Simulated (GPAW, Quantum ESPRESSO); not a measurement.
**Near-edge structure at the O K edge of AlWO4 (Cmmm)**

Do two independent programs agree on the O K edge of AlWO4 (Cmmm)? The same cell and functional are run with XSpectra and with GPAW.

Main program and level: Quantum ESPRESSO 7.5; core-hole supercells, plane-wave PAW LDA, without spin-orbit coupling (first program; GPAW 26.7.0 follows as the second).

**1. Set-up**

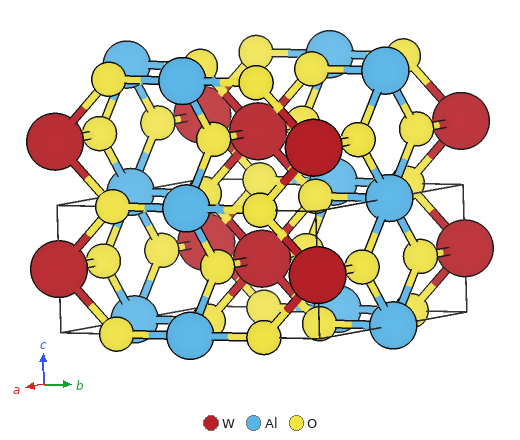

The cell as given, slightly off an axis (tungsten red, aluminium blue, oxygen yellow). 1×1×2 cells are drawn. This picture shows the conventional cell, with its axes. Some periodic images of atoms are drawn too.

**2. The field without a hole (Quantum ESPRESSO)**

A plain self-consistent run shows whether there is a gap, which decides the set-up of the core-hole run.

The PAW data sets are made with ld1.x, with reconstruction data.

scf.in reads:

```
&control
   calculation='scf', prefix='x', pseudo_dir='../pp', outdir='tmp', tprnfor=.true.
/
&system
   ibrav=0, nat=6, ntyp=4, nbnd=25
   ecutwfc=50, ecutrho=410
   occupations='smearing', smearing='mv', degauss=0.015
/
&electrons
   conv_thr=6.0e-08, electron_maxstep=120
   mixing_beta=0.5
/
ATOMIC_SPECIES
W 1.0 W.lda-spn-kjpaw.UPF
Al 1.0 Al.lda-nl-kjpaw.UPF
O3 1.0 O.lda-n-kjpaw.UPF
O 1.0 O.lda-n-kjpaw.UPF
CELL_PARAMETERS angstrom
  3.17173431 -3.32172528 0.00000000
  3.17173431 3.32172528 0.00000000
  0.00000000 0.00000000 2.82216346
ATOMIC_POSITIONS crystal
W    0.00000000 0.00000000 0.50000000
Al   0.50000000 0.50000000 0.00000000
O3   0.21529261 0.78470739 0.00000000
O    0.78470739 0.21529261 0.00000000
O    0.69829635 0.69829635 0.50000000
O    0.30170365 0.30170365 0.50000000
K_POINTS automatic
6 6 9 0 0 0
```

Launch:

```
OMP_NUM_THREADS=1 mpirun --oversubscribe --bind-to none -np 4 pw.x -nk 4 -in scf.in > scf.out
```

The program printed:

```text
     [... banner and references ...]
using ibrav=0 with symmetry is DISCOURAGED, use correct ibrav instead

     G-vector sticks info
     --------------------

     Using Slab Decomposition

     bravais-lattice index     =            0
     lattice parameter (alat)  =       8.6791  a.u.
     unit-cell volume          =     401.3001 (a.u.)^3
     number of atoms/cell      =            6
     number of atomic types    =            4
     number of electrons       =        41.00
     number of Kohn-Sham states=           25
     kinetic-energy cutoff     =      50.0000  Ry
     charge density cutoff     =     410.0000  Ry
     scf convergence threshold =      6.0E-08
     mixing beta               =       0.5000
     number of iterations used =            8  plain     mixing
     Exchange-correlation= SLA  PZ   NOGX NOGC
                           (   1   1   0   0   0   0   0)

     celldm(1)=   8.679123  celldm(2)=   0.000000  celldm(3)=   0.000000
     celldm(4)=   0.000000  celldm(5)=   0.000000  celldm(6)=   0.000000

     crystal axes: (cart. coord. in units of alat)
               a(1) = (   0.690589  -0.723247   0.000000 )
               a(2) = (   0.690589   0.723247   0.000000 )
               a(3) = (   0.000000   0.000000   0.614476 )

     reciprocal axes: (cart. coord. in units 2 pi/alat)
               b(1) = (  0.724019 -0.691327  0.000000 )
               b(2) = (  0.724019  0.691327 -0.000000 )
               b(3) = ( -0.000000  0.000000  1.627402 )

     ../pp/W.lda-spn-kjpaw.UPF
     Pseudo is Projector augmented-wave + core cor, Zval = 14.0
     Shape of augmentation charge: PSQ
     Using radial grid of 1273 points,  6 beta functions with:
                l(1) =   0
                l(2) =   0
                l(3) =   1
                l(4) =   1
                l(5) =   2
[...]
Q(r) pseudized with 0 coefficients

     PseudoPot. #2 for Al:     Pseudo is Projector augmented-wave + core cor, Zval =  3.0

     ../pp/O.lda-n-kjpaw.UPF
     Pseudo is Projector augmented-wave + core cor, Zval =  6.0
     Shape of augmentation charge: PSQ
     Using radial grid of 1095 points,  4 beta functions with:
[...]
Q(r) pseudized with 0 coefficients

     ../pp/O.lda-n-kjpaw.UPF
     Pseudo is Projector augmented-wave + core cor, Zval =  6.0
     Shape of augmentation charge: PSQ
     Using radial grid of 1095 points,  4 beta functions with:
[...]
l(2) =   0
                l(3) =   1
                l(4) =   1
     Q(r) pseudized with 0 coefficients

     atomic species   valence    mass     pseudopotential
     W                14.00     1.00000     W ( 1.00)
     Al                3.00     1.00000     Al( 1.00)
     O3                6.00     1.00000     O ( 1.00)
     O                 6.00     1.00000     O ( 1.00)

      4 Sym. Ops. (no inversion) found

   Cartesian axes

     site n.     atom                  positions (alat units)
         1        W      tau(   1) = (   0.0000000   0.0000000   0.3072382  )
         2        Al     tau(   2) = (   0.6905893   0.0000000   0.0000000  )
         3        O3     tau(   3) = (   0.6905893   0.4118276   0.0000000  )
         4        O      tau(   4) = (   0.6905893  -0.4118276   0.0000000  )
         5        O      tau(   5) = (   0.9644719  -0.0000000   0.3072382  )
         6        O      tau(   6) = (   0.4167066   0.0000000   0.3072382  )

     number of k points=    65  Marzari-Vanderbilt smearing, width (Ry)=  0.0150
                       cart. coord. in units 2pi/alat
        k(    1) = (   0.0000000   0.0000000   0.0000000), wk =   0.0061728
        k(    2) = (   0.0000000   0.0000000   0.1808224), wk =   0.0123457
        k(    3) = (   0.0000000   0.0000000   0.3616449), wk =   0.0123457
        k(    4) = (   0.0000000   0.0000000   0.5424673), wk =   0.0123457
[...]
iteration # 13     ecut=    50.00 Ry     beta= 0.50
     Davidson diagonalization with overlap
     ethr =  5.11E-10,  avg # of iterations =  3.9

     End of self-consistent calculation

          k = 0.0000 0.0000 0.0000 (  2403 PWs)   bands (ev):

   -64.5429 -29.0029 -28.5756 -28.3762  -9.4966  -7.5846  -7.1583  -7.0908
     1.8428   3.8372   3.8993   5.1561   5.4084   6.7341   6.9640   7.1524
     8.6566   8.8359   8.8662   9.6861   9.9864  13.0346  13.3401  15.8335
    16.7172

          k = 0.0000 0.0000 0.1808 (  2402 PWs)   bands (ev):

   -64.5379 -28.9945 -28.5583 -28.4723  -9.3559  -7.5110  -7.2397  -7.0396
     2.0269   3.9990   4.0402   4.4899   6.2127   6.4177   6.4214   7.0160
[...]
16.5400

          k = 0.0000 0.0000 0.3616 (  2384 PWs)   bands (ev):

[...]
17.8655

          k = 0.0000 0.0000 0.5425 (  2404 PWs)   bands (ev):

[...]
17.0413

          k = 0.0000 0.0000 0.7233 (  2404 PWs)   bands (ev):

[...]
17.4672

[...]
k =-0.3620-0.3457 0.0000 (  2372 PWs)   bands (ev):

[...]
k =-0.3620-0.3457 0.1808 (  2394 PWs)   bands (ev):

[...]
k =-0.3620-0.3457 0.3616 (  2396 PWs)   bands (ev):

[...]
k =-0.3620-0.3457 0.5425 (  2400 PWs)   bands (ev):

[...]
k =-0.3620-0.3457 0.7233 (  2398 PWs)   bands (ev):

[...]
k = 0.0000-0.2304 0.0000 (  2396 PWs)   bands (ev):

[...]
k = 0.0000-0.2304 0.1808 (  2394 PWs)   bands (ev):

[...]
k = 0.0000-0.2304 0.3616 (  2402 PWs)   bands (ev):

[...]
k = 0.0000-0.2304 0.5425 (  2391 PWs)   bands (ev):

[...]
k = 0.0000-0.2304 0.7233 (  2404 PWs)   bands (ev):

[...]
k = 0.4827 0.0000 0.3616 (  2386 PWs)   bands (ev):

[...]
k = 0.4827 0.0000 0.5425 (  2408 PWs)   bands (ev):

[...]
k = 0.4827 0.0000 0.7233 (  2413 PWs)   bands (ev):

[...]
k =-0.0000-0.4609 0.3616 (  2395 PWs)   bands (ev):

[...]
k =-0.0000-0.4609 0.5425 (  2417 PWs)   bands (ev):

[...]
k =-0.0000-0.4609 0.7233 (  2405 PWs)   bands (ev):

[...]
k =-0.7240 0.0000 0.0000 (  2372 PWs)   bands (ev):

[...]
k =-0.7240 0.0000 0.1808 (  2392 PWs)   bands (ev):

[...]
k =-0.7240 0.0000 0.3616 (  2412 PWs)   bands (ev):

[...]
16.7571

          k =-0.7240 0.0000 0.5425 (  2414 PWs)   bands (ev):

[...]
17.4423

          k =-0.7240 0.0000 0.7233 (  2404 PWs)   bands (ev):

   -64.5011 -29.1334 -28.9349 -28.4328  -7.9981  -7.9641  -7.0195  -6.7163
     2.8532   2.9936   3.1711   4.3593   4.6081   5.2844   7.3483   7.4591
     7.8165   8.3171   8.3425   8.8654  11.6780  12.4187  14.2631  17.1875
    17.9106

     the Fermi energy is    11.7732 ev

!    total energy              =    -942.60414864 Ry
     total all-electron energy =    -33349.990811 Ry
     estimated scf accuracy    <       0.00000001 Ry
     smearing contrib. (-TS)   =      -0.00137846 Ry
     internal energy E=F+TS    =    -942.60277017 Ry

     The total energy is F=E-TS. E is the sum of the following terms:
     one-electron contribution =     -74.69040590 Ry
     hartree contribution      =      63.66054033 Ry
     xc contribution           =     -72.09601496 Ry
     ewald contribution        =    -204.65702537 Ry
     one-center paw contrib.   =    -654.81986428 Ry

     convergence has been achieved in  13 iterations

     Forces acting on atoms (cartesian axes, Ry/au):

     atom    1 type  1   force =     0.00000000   -0.00007142    0.00000000
     atom    2 type  2   force =     0.00000000    0.00001240    0.00000000
     atom    3 type  3   force =     0.00000000    0.02268072    0.00000000
     atom    4 type  4   force =    -0.00000000   -0.02264638    0.00000000
     atom    5 type  4   force =     0.02021681    0.00001234    0.00000000
     atom    6 type  4   force =    -0.02021681    0.00001234    0.00000000

     Total force =     0.042950     Total SCF correction =     0.000394

     XML data file, charge density, pseudopotentials, collected wavefunctions

=------------------------------------------------------------------------------=
   JOB DONE.
=------------------------------------------------------------------------------=
```

Run time: 25 s. Hardware: 4 MPI ranks of Arm Neoverse V1, shared host; peak memory 0.14 GiB; 98 s of CPU time.

Absorbing atoms carry a label of their own (element plus a letter or digit), as the spectrum program needs them as separate species.

The mesh shows no gap, so the system is treated as a metal and the core electron is put at the Fermi level (neutral cell).

**3. Spectrum without a core hole, O atom 3 (Quantum ESPRESSO)**

Without a hole the spectrum is the empty density of states of the right symmetry on the absorber, weighted by matrix elements. It needs only the small cell and serves as the baseline.

The absorber has 1 Al at 1.89 Å and 2 W at 2.01 Å (distorted trigonal planar, site symmetry m2m).

xspectra.in reads:

```
&input_xspectra
   calculation='xanes_dipole', edge='K'
   prefix='x', outdir='tmp', xiabs=3, xe0=11.7732
   xonly_plot=.false., x_save_file='xanes.sav'
   xniter=3000, xcheck_conv=20, xerror=0.005
   xcoordcrys=.false., xepsilon(1)=1, xepsilon(2)=0, xepsilon(3)=0
/
&plot
   xnepoint=413, xemin=-10, xemax=45, terminator=.true., cut_occ_states=.true.
   xgamma=0.4
/
&pseudos
   filecore='../O.wfc'
/
&cut_occ
   cut_desmooth=0.1, cut_stepl=0.05, cut_stepu=0.05, cut_ierror=1e-5
/
7 7 10 0 0 0
```

Launch:

```
OMP_NUM_THREADS=1 mpirun --oversubscribe --bind-to none -np 4 xspectra.x -nk 4 -in xspectra.in > xspectra.out
```

The program printed:

```text
     [... banner and references ...]
Reading input_file

     calculation: xanes_dipole

     xepsilon  [cartesian coordinates]:   1.000000   0.000000   0.000000

     xonly_plot: FALSE
        => complete calculation: Lanczos + spectrum plot

     filecore (core-wavefunction file): ../O.wfc

     main plot parameters:
        cut_occ_states: TRUE
        gamma_mode:  constant
        -> using xgamma [eV]:  0.40
        xemin [eV]: -10.00
        xemax [eV]:  45.00
        xnepoint:  413
        xe0 [eV]:  11.773200 (energy zero read in input file)

[...]
Results of STEP 1 successfully written in x_save_file
     x_save_file name:
     ->  xanes.sav
     x_save_file version:  2

     ... End STEP 1 ...

     ... Begin STEP 2 ...

     The spectrum is calculated using the following parameters:
        xe0 [eV]:   11.7732
        the occupied states are elimintate from the spectrum
        xemin [eV]: -10.00
        xemax [eV]:  45.00
        xnepoint:  413
        constant broadening parameter [eV]:    0.400
        Core level energy [eV]:  -543.1
         (from electron binding energy of neutral atoms in X-ray data booklet)

     Cross-section successfully written in xanes.dat

     ... End STEP 2 ...

                                END JOB XSpectra
```

Elapsed: 3.2 min, on 4 MPI ranks; peak memory 0.12 GiB.

The O K spectrum, O atom 3, no core hole (energy from the energy zero of the input (xe0, at the border of filled and empty states); intensity scaled to a mean of 1 over the first 20 eV; the points at xe0, where the cut of filled states can leave a spike, are interpolated; polarised curves are means over the symmetry-equivalent atoms):

| E (eV) | isotropic | ε ∥ x | ε ∥ y | ε ∥ z |
| --- | --- | --- | --- | --- |
| -2.0 | 0.06 | 0.11 | 0.04 | 0.04 |
| -0.5 | 0.25 | 0.57 | 0.09 | 0.09 |
| 1.0 | 1.11 | 2.25 | 0.55 | 0.54 |
| 2.5 | 0.50 | 0.70 | 0.23 | 0.56 |
| 4.0 | 0.44 | 0.17 | 0.38 | 0.75 |
| 5.5 | 1.33 | 0.20 | 1.88 | 1.89 |
| 7.0 | 0.77 | 0.51 | 0.97 | 0.84 |
| 8.5 | 0.84 | 0.91 | 0.98 | 0.64 |
| 10.0 | 1.46 | 1.07 | 2.02 | 1.30 |
| 11.5 | 1.99 | 1.96 | 2.01 | 2.01 |
| 13.0 | 1.89 | 1.11 | 3.10 | 1.45 |
| 14.5 | 0.98 | 0.65 | 0.70 | 1.58 |
| 16.0 | 0.58 | 0.67 | 0.39 | 0.69 |
| 17.5 | 0.46 | 0.36 | 0.41 | 0.62 |
| 19.0 | 0.61 | 0.64 | 0.74 | 0.44 |
| 20.5 | 0.56 | 0.74 | 0.47 | 0.48 |
| 22.0 | 0.55 | 0.96 | 0.32 | 0.37 |
| 23.5 | 0.47 | 0.62 | 0.42 | 0.35 |
| 25.0 | 0.37 | 0.37 | 0.47 | 0.27 |
| 26.5 | 0.45 | 0.28 | 0.78 | 0.28 |
| 28.0 | 0.42 | 0.33 | 0.70 | 0.23 |
| 29.5 | 0.45 | 0.50 | 0.54 | 0.32 |
| 31.0 | 0.69 | 0.59 | 0.93 | 0.57 |

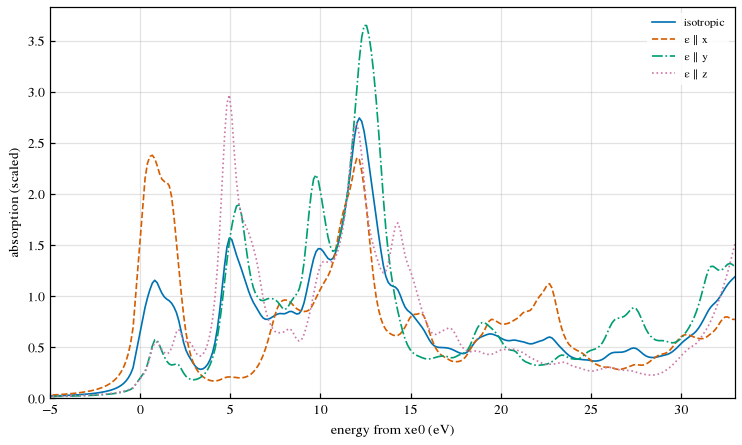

The O K edge, O atom 3, no core hole: main maxima at 5.0, 9.9 and 12.2 eV.

Main maxima below 24 eV (height): 0.8 eV (1.16), 5.0 eV (1.57), 9.9 eV (1.46), 12.2 eV (2.74), 19.4 eV (0.63) and 22.7 eV (0.60). A K edge sees empty p states; the first features are O p mixed into the empty d states of the W neighbours, and the broad ones above probably into the cations' higher empty bands.

**4. Another broadening**

The final state's lifetime shortens with energy, so measured features broaden above the edge; the saved Lanczos coefficients are redrawn with a width that grows.

xspectra_plot.in reads:

```
&input_xspectra
   calculation='xanes_dipole', edge='K'
   prefix='x', outdir='tmp', xiabs=3, xe0=11.7732
   xonly_plot=.true., x_save_file='xanes.sav'
   xniter=3000, xcheck_conv=20, xerror=0.005
   xcoordcrys=.false., xepsilon(1)=1, xepsilon(2)=0, xepsilon(3)=0
/
&plot
   xnepoint=413, xemin=-10, xemax=45, terminator=.true., cut_occ_states=.true.
   gamma_mode='variable', gamma_energy(1)=4, gamma_energy(2)=25, gamma_value(1)=0.3, gamma_value(2)=2.5
/
&pseudos
   filecore='../O.wfc'
/
&cut_occ
   cut_desmooth=0.1, cut_stepl=0.05, cut_stepu=0.05, cut_ierror=1e-5
/
7 7 10 0 0 0
```

Launch:

```
OMP_NUM_THREADS=1 xspectra.x -in xspectra_plot.in > xspectra_plot.out
```

The program printed:

```text
     [... banner and references ...]
Reading input_file
     -------------------------------------------------------------------------

     calculation: xanes_dipole

     xonly_plot: TRUE
        => only the spectrum plot

     main plot parameters:
        cut_occ_states: TRUE
        gamma_mode:  variable
        -> first, constant up to point ( 4.00, 0.30) [eV]
        -> then, linear up to point (25.00, 2.50) [eV]
        -> finally, constant up to xemax
        xemin [eV]: -10.00
        xemax [eV]:  45.00
        xnepoint:  413
[...]
xemin [eV]: -10.00
        xemax [eV]:  45.00
        xnepoint:  413
        energy-dependent broadening parameter:
         -> first, constant up to point ( 4.00, 0.30) [eV]
         -> then, linear up to point (25.00, 2.50) [eV]
         -> finally, constant up to xemax
        Core level energy [eV]:  -543.1
         (from electron binding energy of neutral atoms in X-ray data booklet)

     Cross-section successfully written in xanes.dat

     -------------------------------------------------------------------------
                                END JOB XSpectra
     -------------------------------------------------------------------------
[key lines of the parts left out:]
Fermi level [eV]:  12.1324
```

Wall time 17 s (1 MPI rank); peak memory 0.08 GiB.

With a Lorentzian half width 0.3 eV up to 4 eV, rising linearly to 2.5 eV at 25 eV, the maxima are 0.8 eV (1.31), 5.0 eV (1.61) and 12.0 eV (1.87).

**5. Supercell without a hole, the energy reference (Quantum ESPRESSO)**

The photon energy needs a difference of total energies, so the cell and mesh of the coming hole run are first run without a hole.

scf.in reads:

```
&control
   calculation='scf', prefix='x', pseudo_dir='../pp', outdir='tmp', tprnfor=.true.
/
&system
   ibrav=0, nat=12, ntyp=3, nbnd=50
   ecutwfc=50, ecutrho=410
   occupations='smearing', smearing='mv', degauss=0.015
/
&electrons
   conv_thr=1.2e-07, electron_maxstep=120
   mixing_beta=0.5
/
ATOMIC_SPECIES
W 1.0 W.lda-spn-kjpaw.UPF
Al 1.0 Al.lda-nl-kjpaw.UPF
O 1.0 O.lda-n-kjpaw.UPF
CELL_PARAMETERS angstrom
  3.17173431 -3.32172528 2.82216346
  3.17173431 3.32172528 2.82216346
  -3.17173431 3.32172528 2.82216346
ATOMIC_POSITIONS crystal
W    0.25000000 0.00000000 0.25000000
W    0.75000000 0.00000000 0.75000000
Al   0.00000000 0.50000000 0.50000000
Al   0.50000000 0.50000000 0.00000000
O    0.71529261 0.78470739 0.50000000
O    0.21529261 0.78470739 0.00000000
O    0.28470739 0.21529261 0.50000000
O    0.78470739 0.21529261 0.00000000
O    0.25000000 0.69829635 0.55170365
O    0.75000000 0.69829635 0.05170365
O    0.25000000 0.30170365 0.94829635
O    0.75000000 0.30170365 0.44829635
K_POINTS automatic
6 6 6 0 0 0
```

Launch:

```
OMP_NUM_THREADS=1 mpirun --oversubscribe --bind-to none -np 4 pw.x -nk 4 -in scf.in > scf.out
```

The program printed:

```text
     [... banner and references ...]
[banner, memory and clock lines left out]
Found identity + ( -0.5000  0.0000  0.5000) symmetry
     This is a supercell, fractional translations are disabled
     using ibrav=0 with symmetry is DISCOURAGED, use correct ibrav instead

     G-vector sticks info

     bravais-lattice index     =            0
     lattice parameter (alat)  =      10.1867  a.u.
     unit-cell volume          =     802.6002 (a.u.)^3
[...]
atom    1 type  1   force =     0.00000000   -0.00000000    0.00009999
     atom    2 type  1   force =    -0.00000000    0.00000000   -0.00009999
     atom    3 type  2   force =     0.00000000    0.00000000   -0.00000000
[...]
atom   11 type  3   force =    -0.01837985   -0.00000000   -0.00000088
     atom   12 type  3   force =    -0.01837985   -0.00000000    0.00000088

     Total force =     0.059175     Total SCF correction =     0.000281

     XML data file, charge density, pseudopotentials, collected wavefunctions
[key lines of the parts left out:]
!    total energy              =   -1885.21163804 Ry
the Fermi energy is    11.8472 ev
convergence has been achieved in  13 iterations
```

Elapsed: 96 s, on 4 MPI ranks; peak memory 0.26 GiB.

Reference energy: -907499.527 eV with the cores included.

(Part 1 of 5 ends here.)

[Banner, clock and machine lines of the logs are left out without a mark of their own.]

[Logs are printed without paths, hosts, clocks, repeated set-up lines and the standing remarks that a program may print on its own settings, such as how far it seeks lower states.]

[Hosts, paths, dates, database ids (printed as entryN), source tags and the programs' standing remarks are cut or masked in the printed files.]

[Lists of maxima count a maximum above −3 eV only where it reaches 4 % of the highest in the window and stands out from its surroundings by 2 % of it (1.5 % where it reaches 55 %); shoulders and weaker maxima are passed over, and of the rest the first, up to two pre-edge ones and the few strongest are named.]
